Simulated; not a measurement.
Single-point calculation of C4H10W

- system: C4H10W (W(CH)Me3), multiplicity 7
- method: UKS wPBEh/def2-mTZVPP

Some settings of this run were made unusual or wrong on purpose. The geometry comes from this level: PBE-D4/def2-SVP.

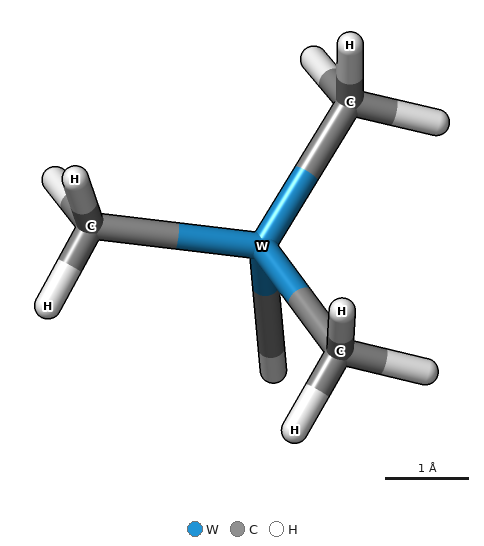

Fig. 1: The input geometry (stick view, seen at a tilt). Sticks mark near contacts. Bond lengths as drawn: C–H 1.10 to 1.12 Å and C–W 1.76 to 2.11 Å.

The input:
```yaml
crystal:
  periodic: [false, false, false]
  atoms:
    - {symbol: W, position_ang: [0.000198, 0.000396, 0.106529]}
    - {symbol: C, position_ang: [-0.003693, 0.007959, 1.869019]}
    - {symbol: H, position_ang: [-0.005728, 0.013704, 2.969894]}
    - {symbol: C, position_ang: [2.065527, -0.004113, -0.343792]}
    - {symbol: H, position_ang: [2.209578, -0.027665, -1.450920]}
    - {symbol: H, position_ang: [2.586632, -0.877499, 0.105600]}
    - {symbol: H, position_ang: [2.557558, 0.907864, 0.061808]}
    - {symbol: C, position_ang: [-1.029297, 1.787064, -0.358315]}
    - {symbol: H, position_ang: [-1.080058, 1.915039, -1.466505]}
    - {symbol: H, position_ang: [-0.535529, 2.679304, 0.084961]}
    - {symbol: H, position_ang: [-2.065474, 1.758197, 0.046582]}
    - {symbol: C, position_ang: [-1.033704, -1.787608, -0.343263]}
    - {symbol: H, position_ang: [-2.054213, -1.798533, 0.097984]}
    - {symbol: H, position_ang: [-0.494351, -2.668278, 0.070952]}
    - {symbol: H, position_ang: [-1.117436, -1.905822, -1.450514]}
basis:
  gaussian: {orbitals: def2-mTZVPP}
magnetization: {spin_polarized: true, initial_magnetization: 6}
hamiltonian: {xc: {name: wPBEh}}
scf: {omitted_lower_state_checks: [starts]}
```

Launch command:
```bash
dft run in.yaml --threads 4 --pin off --events-out ev --progress --plain --max-ram 4787MiB
```

Log:
```
Functional definition: wPBEh
  name "wPBEh"
  cite "Heyd, Scuseria & Ernzerhof, J. Chem. Phys. 118, 8207 (2003) doi:10.1063/1.1564060"
  cite "Krukau, Vydrov, Izmaylov & Scuseria, J. Chem. Phys. 125, 224106 (2006) doi:10.1063/1.2404663"
  cite "Heyd & Scuseria, J. Chem. Phys. 120, 7274 (2004) doi:10.1063/1.1668634"
  cite "Ernzerhof & Perdew, J. Chem. Phys. 109, 3313 (1998) doi:10.1063/1.476928"
  cite "Perdew, Burke & Ernzerhof, Phys. Rev. Lett. 77, 3865 (1996) doi:10.1103/PhysRevLett.77.3865"
  parent pbe
  parameter a = 0.25
  parameter omega = 0.11/bohr
  exchange = wpbe_x - a*pbe_x_sr(omega) + a*exact_x_sr(omega)
  correlation = pbe_c
these checks for a lower state are left out or cut short: starts
1709 factors; their error is unknown
124 factors; integrals over basis functions are off by at most 2.4e-7 eV
mean field evaluation 1: about -6108.4228 eV, gradient 4.9e1 eV
mean field evaluation 2: about -6096.6648 eV, gradient 6.2e1 eV
mean field evaluation 4: about -6119.7341 eV, gradient 5.4e0 eV
mean field evaluation 8: about -6119.9221 eV, gradient 2.6e-1 eV
mean field evaluation 16: about -6119.9294 eV, gradient 3.9e-2 eV
mean field evaluation 32: about -6119.9294 eV, gradient 2.2e-5 eV
mean field -6119.92938385 eV, -224.9032566194 hartree, gradient 8.8e-6 eV, S^2 12.007769; 0 other end points of the search recorded, 0 dependent functions left out
reference -6119.92944087 eV, -224.9032587150 hartree; 27, 21 occupied and 135, 141 virtual orbitals, 1709 factors
Total energy: -6119.92944087 eV, -224.9032587150 hartree
Checks for a lower state left out: starts
```

Outcome:

- outcome: converged
- total energy: −6119.9294 eV
- ⟨S²⟩: 12.008
- SCF solution under orbital rotations: stable
- hardware: 4 threads of Arm Neoverse V2, 23 GiB of memory available, shared host
- wall time: 12 s (CPU time 45 s)
- peak memory: 0.84 GiB

Diagnosis:

This input holds a deliberate fault: spin. The run converged all the same; its numbers are those of the faulty input and shouldn't be used.
